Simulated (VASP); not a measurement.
# Band structure of AlN, by element

AlN (space group P6₃mc, No. 186); a = 3.081 Å and c = 5.031 Å. An r²SCAN calculation by VASP (a plane-wave cutoff of 460 eV and 9 × 9 × 4 k-points). The size of the dots shows how much of each state lies on each element, as shares of the weight projected on atoms.

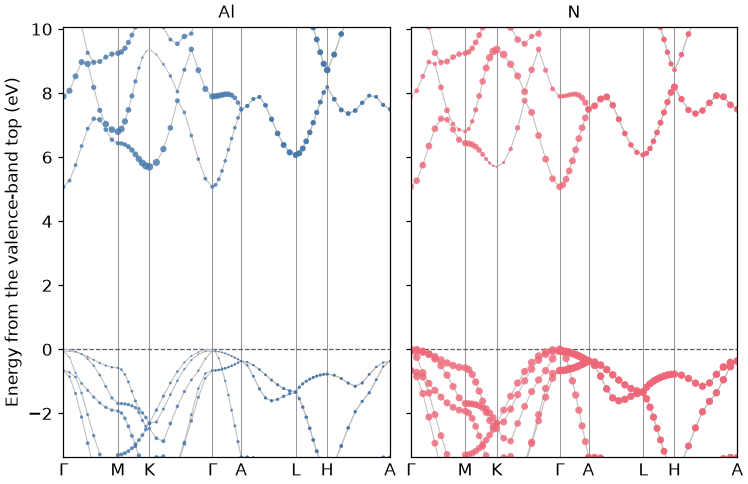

At the valence-band top, at Γ, 97 % of the weight lies on N and 3 % on Al. At the conduction-band bottom, at Γ, 73 % of the weight lies on N and 27 % on Al. Both band edges lie at Γ on this path. The smallest gap on the path, 5.07 eV, is a vertical one to within 0.01 eV.

Cost of the run (VASP, SCF and bands, r2SCAN, AlN, 4 atoms, k-mesh 9×9×4, cutoff 460 eV): 51 s of wall time on 8 MPI ranks of AMD EPYC 7R43 (Zen 3), shared host.
